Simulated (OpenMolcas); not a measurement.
# Run report: Cr⁴⁺, multiconfigurational calculation

Cr⁴⁺, among 4 point charges of −2 e at 1.79 Å, tetrahedron (Td), whose field is part of the energies. Computed at this level: state-averaged CASSCF, active space 2 electrons in the shell 3d, basis ANO-RCC-VDZP, DKH2 scalar Hamiltonian, spin-orbit coupling by RASSI with atomic mean-field integrals (OpenMolcas).

Input:
```
&GATEWAY
Coord
1

Cr 0.0 0.0 0.0
Basis=ANO-RCC-VDZP
Group=NoSym
NoMove
AngMom=0.0 0.0 0.0
AMFI
XField
4 Angstrom 0
1.033457 1.033457 1.033457 -2.000000
1.033457 -1.033457 -1.033457 -2.000000
-1.033457 1.033457 -1.033457 -2.000000
-1.033457 -1.033457 1.033457 -2.000000
&SEWARD
&RASSCF
FileOrb=start.orb
Symmetry=1
Spin=3
nActEl=2 0 0
Inactive=9
Ras2=5
CIRoot=10 10 1
SDav=10
CIMx=300
Iter=120 100
PrWF=0.3
OrbListing=Nothing
MaxOrb=0
>>> COPY $Project.JobIph JOB001
&RASSCF
FileOrb=start.orb
Symmetry=1
Spin=1
nActEl=2 0 0
Inactive=9
Ras2=5
CIRoot=15 15 1
SDav=15
CIMx=300
Iter=120 100
PrWF=0.3
OrbListing=Nothing
MaxOrb=0
>>> COPY $Project.JobIph JOB002
&RASSI
NrOfJobIphs=2 10 15
1 2 3 4 5 6 7 8 9 10
1 2 3 4 5 6 7 8 9 10 11 12 13 14 15
IphNames
JOB001
JOB002
EJob
SpinOrbit
DIPRint=1.0
SOCoupling=1000.0
Subsets=2
Property=9
'ANGMOM' 1 'ANGMOM' 2 'ANGMOM' 3 'MLTPL  1' 1 'MLTPL  1' 2 'MLTPL  1' 3
'AMFI' 1 'AMFI' 2 'AMFI' 3
SOProperty=3
'ANGMOM' 1 'ANGMOM' 2 'ANGMOM' 3
```

The file start.orb holds starting orbitals from an earlier step. A driver script formed the levels outside the program, from RASSI's spin-orbit matrix and the active-space energies, averaged over the components of each term or state.

Hardware: 1 CPU thread, shared host.

Launched with:
```bash
OMP_NUM_THREADS=1 MOLCAS_MEM=1689 MOLCAS_PROJECT=a pymolcas a.inp > a.log  # once for each step of the input, in one work folder
```

Log (extracts):
```
--- SEWARD ---
Basis set label: CR.ANO-RCC...5S4P2D1F.

      Electronic valence basis set:
      ------------------
      Associated Effective Charge  24.000000 au
      Associated Actual Charge     24.000000 au
      Nuclear Model: Point charge

      Shell  nPrim  nBasis  Cartesian Spherical Contaminant
         s      21       5        X
         p      15       4        X
         d      10       2                 X
         f       6       1                 X
                  Relativistic Douglas-Kroll-Hess integrals:
                    - DKH order of Hamiltonian: 2
                    - DKH order of Properties : 0
                  Atomic mean-field integrals
--- RASSCF ---
Wave function specifications:
      -----------------------------

      Number of closed shell electrons          18
      Number of electrons in active shells       2
      Max number of holes in RAS1 space          0
      Max nr of electrons in RAS3 space          0
      Number of inactive orbitals                9
      Number of active orbitals                  5
      Number of secondary orbitals              20
      Spin quantum number                      1.0
      State symmetry                             1
Orbital specifications:
      -----------------------

      Symmetry species                           1
                                                 a
      Frozen orbitals                            0
      Inactive orbitals                          9
      Active orbitals                            5
      RAS1 orbitals                              0
      RAS2 orbitals                              5
      RAS3 orbitals                              0
      Secondary orbitals                        20
      Deleted orbitals                           0
      Number of basis functions                 34
      Number of CSFs                            10
      Number of root(s) required                10
      Iter CI   SX   CI       RASSCF       Energy    max ROT     max BLB   max BLB  Level Ln srch  Step   QN
          iter iter root      energy       change     param      element    value   shift minimum  type update
 Nr of preliminary CI iterations:   1
      Total energies have been shifted. Add                -1000.00 au
        1   1    8    0   -54.99497899    0.00E+00  -2.89E-01*   8  21 1 -5.95E-01*  0.00   0.00    SX    NO
        2   1    7    0   -55.42381154   -4.29E-01*  3.29E-02    7  20 1  1.76E-01*  0.14   0.00    SX    NO
        3   1    7    0   -55.43564278   -1.18E-02* -2.20E-02    9  22 1 -2.52E-02*  0.07   0.00    SX    NO
        4   1    7    0   -55.43657610   -9.33E-04*  1.06E-02    9  22 1  1.36E-02*  0.09   0.00    SX    NO
        5   1    6    0   -55.43674203   -1.66E-04* -4.36E-03    8  21 1 -5.28E-03*  0.08   0.68    QN   YES
        6   1    5    0   -55.43678963   -4.76E-05* -3.64E-04    7  20 1 -2.95E-04*  0.09   1.00    QN   YES
        7   1    5    0   -55.43678983   -1.94E-07*  1.08E-04    9  22 1  1.28E-04*  0.09   0.74    QN   YES
        8   1    4    0   -55.43678986   -3.69E-08* -8.58E-06    9  10 1  2.99E-05   0.09   1.08    QN   YES
        9   1    3    0   -55.43678986   -1.01E-09  -2.52E-06    7  11 1  6.82E-06   0.09   1.25    QN   YES
      Convergence after  9 iterations
       10   1    3    0   -55.43678986   -6.16E-11  -2.52E-06    6  16 1 -2.08E-07   0.09   1.25    QN   YES
      Natural orbitals and occupation numbers for root  1
      sym 1:   0.000000  -0.000000   1.000000   0.000000   1.000000
      Natural orbitals and occupation numbers for root  2
      sym 1:  -0.000000   0.462213   0.537787   0.537787   0.462213
      Natural orbitals and occupation numbers for root  3
      sym 1:  -0.000000   0.240986   0.759014   0.240986   0.759014
::    RASSCF root number  1 Total energy:  -1055.47481736
::    RASSCF root number  2 Total energy:  -1055.46480620
::    RASSCF root number  3 Total energy:  -1055.46480620
::    RASSCF root number  4 Total energy:  -1055.46480620
::    RASSCF root number  5 Total energy:  -1055.45692413
::    RASSCF root number  6 Total energy:  -1055.45692413
::    RASSCF root number  7 Total energy:  -1055.45692413
::    RASSCF root number  8 Total energy:  -1055.37596343
::    RASSCF root number  9 Total energy:  -1055.37596343
::    RASSCF root number 10 Total energy:  -1055.37596343
--- RASSCF ---
Wave function specifications:
      -----------------------------

      Number of closed shell electrons          18
      Number of electrons in active shells       2
      Max number of holes in RAS1 space          0
      Max nr of electrons in RAS3 space          0
      Number of inactive orbitals                9
      Number of active orbitals                  5
      Number of secondary orbitals              20
      Spin quantum number                      0.0
      State symmetry                             1
Orbital specifications:
      -----------------------

      Symmetry species                           1
                                                 a
      Frozen orbitals                            0
      Inactive orbitals                          9
      Active orbitals                            5
      RAS1 orbitals                              0
      RAS2 orbitals                              5
      RAS3 orbitals                              0
      Secondary orbitals                        20
      Deleted orbitals                           0
      Number of basis functions                 34
      Number of CSFs                            15
      Number of root(s) required                15
      Iter CI   SX   CI       RASSCF       Energy    max ROT     max BLB   max BLB  Level Ln srch  Step   QN
          iter iter root      energy       change     param      element    value   shift minimum  type update
 Nr of preliminary CI iterations:   1
      Total energies have been shifted. Add                -1000.00 au
        1   1    6    0   -55.35214666    0.00E+00  -1.64E-02   10  23 1 -8.26E-03*  0.09   0.00    SX    NO
        2   1    6    0   -55.35274680   -6.00E-04*  4.06E-03    7  20 1 -8.88E-03*  0.07   0.00    SX    NO
        3   1    6    0   -55.35279783   -5.10E-05* -2.29E-03    7  20 1  2.86E-03*  0.08   0.00    SX    NO
        4   1    6    0   -55.35280674   -8.90E-06*  1.17E-03    7  20 1 -1.24E-03*  0.08   0.00    SX    NO
        5   1    5    0   -55.35280844   -1.70E-06*  4.01E-04    7  20 1  5.18E-04*  0.08   0.69    QN   YES
        6   1    4    0   -55.35280888   -4.35E-07* -1.17E-05    7  20 1  9.37E-06   0.08   1.00    QN   YES
        7   1    4    0   -55.35280888   -2.06E-10   3.00E-06    7  20 1 -3.22E-06   0.08   0.78    QN   YES
      Convergence after  7 iterations
        8   1    4    0   -55.35280888   -2.50E-11   3.00E-06    9  10 1 -6.71E-07   0.08   0.78    QN   YES
      Natural orbitals and occupation numbers for root  1
      sym 1:   0.779777   0.053662   0.095117   0.779777   0.291666
      Natural orbitals and occupation numbers for root  2
      sym 1:   0.779777   0.001964   0.239969   0.779777   0.198513
      Natural orbitals and occupation numbers for root  3
      sym 1:   0.471599   0.519483   0.000154   0.477861   0.530902
::    RASSCF root number  1 Total energy:  -1055.39646420
::    RASSCF root number  2 Total energy:  -1055.39646420
::    RASSCF root number  3 Total energy:  -1055.38845080
::    RASSCF root number  4 Total energy:  -1055.38845080
::    RASSCF root number  5 Total energy:  -1055.38845080
::    RASSCF root number  6 Total energy:  -1055.35552608
::    RASSCF root number  7 Total energy:  -1055.35270490
::    RASSCF root number  8 Total energy:  -1055.35270490
::    RASSCF root number  9 Total energy:  -1055.35270490
::    RASSCF root number 10 Total energy:  -1055.34877257
::    RASSCF root number 11 Total energy:  -1055.34877257
::    RASSCF root number 12 Total energy:  -1055.34573325
::    RASSCF root number 13 Total energy:  -1055.34573325
::    RASSCF root number 14 Total energy:  -1055.34573325
::    RASSCF root number 15 Total energy:  -1055.18546666
--- RASSI ---
SPIN-FREE ENERGIES:
  (Shifted by EMIN (a.u.) =      -1055.4748173628)

 SF State       Relative EMIN(au)   Rel lowest level(eV)    D:o, cm**(-1)      L_eff

     1             0.0000000000        0.0000000000              0.0000         3.0
     2             0.0100111605        0.2724175544           2197.1958         3.0
     3             0.0100111605        0.2724175544           2197.1958         3.0
     4             0.0100111605        0.2724175544           2197.1958         3.0
     5             0.0178932351        0.4868997309           3927.1112         3.0
     6             0.0178932351        0.4868997309           3927.1112         3.0
     7             0.0178932351        0.4868997309           3927.1112         3.0
    11             0.0783531641        2.1320982109          17196.5318         2.1
    12             0.0783531641        2.1320982109          17196.5318         2.1
    13             0.0863665658        2.3501539806          18955.2702         2.0
    14             0.0863665658        2.3501539806          18955.2702         2.0
    15             0.0863665658        2.3501539806          18955.2702         2.0
    10             0.0988539353        2.6899526166          21695.9310         1.0
     8             0.0988539353        2.6899526166          21695.9310         1.0
     9             0.0988539353        2.6899526166          21695.9310         1.0
    16             0.1192912825        3.2460811652          26181.4103         4.0
    17             0.1221124632        3.3228494026          26800.5879         4.0
    18             0.1221124632        3.3228494026          26800.5879         4.0
    19             0.1221124632        3.3228494026          26800.5879         4.0
    20             0.1260447901        3.4298534678          27663.6338         3.9
    21             0.1260447901        3.4298534678          27663.6338         3.9
    22             0.1290841115        3.5125576149          28330.6878         4.0
    23             0.1290841115        3.5125576149          28330.6878         4.0
    24             0.1290841115        3.5125576149          28330.6878         4.0
    25             0.2893506999        7.8736336556          63505.1382         0.1
     Dipole printing threshold changed to   1.00000000E+00

++ Dipole transition strengths (spin-free states):
   -----------------------------------------------
     for osc. strength at least  1.00000000E+00

  ( Max oscillator strength is only    6.3552195308239471E-006 )
--
Eigenvalues of complex Hamiltonian:
   -----------------------------------
  (Shifted by EMIN (a.u.) =      -1055.4748173628)

 SO State       Relative EMIN(au)   Rel lowest level(eV)    D:o, cm**(-1)     J-value

     1            -0.0005046594        0.0000000000              0.0000         2.3
     2            -0.0005046594        0.0000000000              0.0000         2.3
     3            -0.0005046594        0.0000000000              0.0000         2.3
     4             0.0092449266        0.2652997508           2139.7868         2.4
     5             0.0094158400        0.2699505410           2177.2979         2.1
     6             0.0094158400        0.2699505410           2177.2979         2.3
     7             0.0097532918        0.2791330713           2251.3601         2.6
     8             0.0097532918        0.2791330713           2251.3601         2.6
     9             0.0097532918        0.2791330713           2251.3601         2.5
    10             0.0101415975        0.2896994069           2336.5833         2.6
    11             0.0101415975        0.2896994069           2336.5833         2.5
    12             0.0101415975        0.2896994069           2336.5833         2.6
    13             0.0170406379        0.4774318605           3850.7476         2.4
    14             0.0170406379        0.4774318605           3850.7476         2.5
    15             0.0170406379        0.4774318605           3850.7476         2.4
    16             0.0176162695        0.4930955954           3977.0842         2.9
    17             0.0176162695        0.4930955954           3977.0842         2.6
    18             0.0192700182        0.5380963905           4340.0401         2.1
    19             0.0192700182        0.5380963905           4340.0401         3.3
    20             0.0192700182        0.5380963905           4340.0401         3.4
    21             0.0201618103        0.5623632879           4535.7658         3.2
    22             0.0782387150        2.1427163752          17282.1731         1.8
    23             0.0782387150        2.1427163752          17282.1731         1.5
    24             0.0860603200        2.3555530898          18998.8169         1.8
    25             0.0860603200        2.3555530898          18998.8169         1.1
    26             0.0860603200        2.3555530898          18998.8169         1.8
    27             0.0972549258        2.6601738313          21455.7489         0.0
    28             0.0980907794        2.6829185657          21639.1976         0.6
    29             0.0980907794        2.6829185657          21639.1976         0.6
    30             0.0980907794        2.6829185657          21639.1976         1.0
    31             0.0998104412        2.7297129491          22016.6197         1.0
    32             0.0998104412        2.7297129491          22016.6197         2.0
    33             0.0999868525        2.7345133448          22055.3375         1.0
    34             0.0999868525        2.7345133448          22055.3375         1.8
    35             0.0999868525        2.7345133448          22055.3375         1.8
    36             0.1193159776        3.2604856323          26297.5901         3.2
    37             0.1221346329        3.3371851496          26916.2135         3.6
    38             0.1221346329        3.3371851496          26916.2135         3.6
    39             0.1221346329        3.3371851496          26916.2135         2.3
    40             0.1260750192        3.4444085245          27781.0283         2.8
    41             0.1260750192        3.4444085245          27781.0283         3.4
Weights of the five most important spin-orbit-free states for each spin-orbit state.

 SO State  Total energy (au)           Spin-free states, spin, and weights
 -------------------------------------------------------------------------------------------------------
    1        -0.000505       1 1.0  0.9533    2 1.0  0.0205    4 1.0  0.0154    3 1.0  0.0101    6 1.0  0.0002
    2        -0.000505       1 1.0  0.9533    2 1.0  0.0192    3 1.0  0.0148    4 1.0  0.0119    7 1.0  0.0002
    3        -0.000505       1 1.0  0.9533    3 1.0  0.0211    4 1.0  0.0187    2 1.0  0.0063    5 1.0  0.0002
    4         0.009245       3 1.0  0.3333    2 1.0  0.3333    4 1.0  0.3333    7 1.0  0.0000    5 1.0  0.0000
    5         0.009416       4 1.0  0.3646    2 1.0  0.3163    3 1.0  0.2046    6 1.0  0.0532    7 1.0  0.0492
    6         0.009416       3 1.0  0.3857    2 1.0  0.2740    4 1.0  0.2257    5 1.0  0.0646    7 1.0  0.0265
    7         0.009753       4 1.0  0.4172    2 1.0  0.3009    3 1.0  0.1934    1 1.0  0.0459    7 1.0  0.0206
    8         0.009753       3 1.0  0.3406    4 1.0  0.2954    2 1.0  0.2756    1 1.0  0.0459    6 1.0  0.0153
    9         0.009753       3 1.0  0.3775    2 1.0  0.3350    4 1.0  0.1989    1 1.0  0.0459    6 1.0  0.0202
   10         0.010142       3 1.0  0.4330    4 1.0  0.3384    2 1.0  0.2018    5 1.0  0.0102    6 1.0  0.0087
   11         0.010142       3 1.0  0.4110    4 1.0  0.3761    2 1.0  0.1860    5 1.0  0.0120    6 1.0  0.0088
   12         0.010142       2 1.0  0.5854    4 1.0  0.2586    3 1.0  0.1291    7 1.0  0.0129    6 1.0  0.0093
```

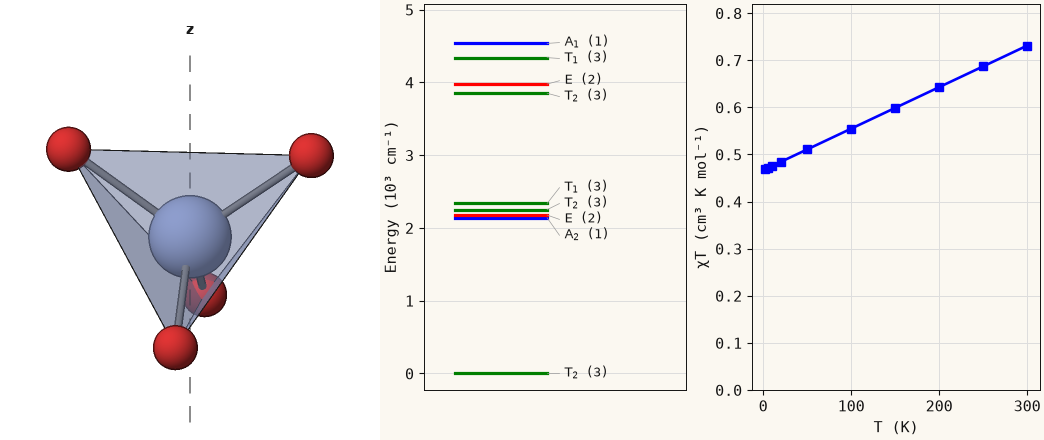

Cr⁴⁺ (3d²) among 4 point charges of −2 e at 1.79 Å, arranged as: tetrahedron (Td), with its levels and susceptibility. Labels give the representation in O, Td, D4 or D3 as the site allows (double group for half-integer spin) where it could be assigned and, in brackets, the degeneracy; spin-free states, where drawn, share the zero of the spin-orbit levels. Powder susceptibility by Van Vleck's formula. The ground level is T₂, 3-fold degenerate, 100 % from states of spin multiplicity 3. The next level lies at 2,140 cm⁻¹ (A₂). χT is 0.468 cm³ K mol⁻¹ at 2 K and 0.731 at 300 K, an effective moment of 2.42 μB.

Results in brief:

| quantity | value |
| --- | --- |
| outcome | converged |
| energy of the lowest spin-free term | −1055.47482 hartree |
| energy of the lowest spin-orbit level | −1055.47532 hartree |
| largest spread among components of a term | 0.0 cm⁻¹ |
| wall time | 5 s |

Remarks:

Without dynamic correlation the splittings between terms come out too large, often by 20 to 50 %. Limits: point charges lack covalency, field too small at true ligand charges.
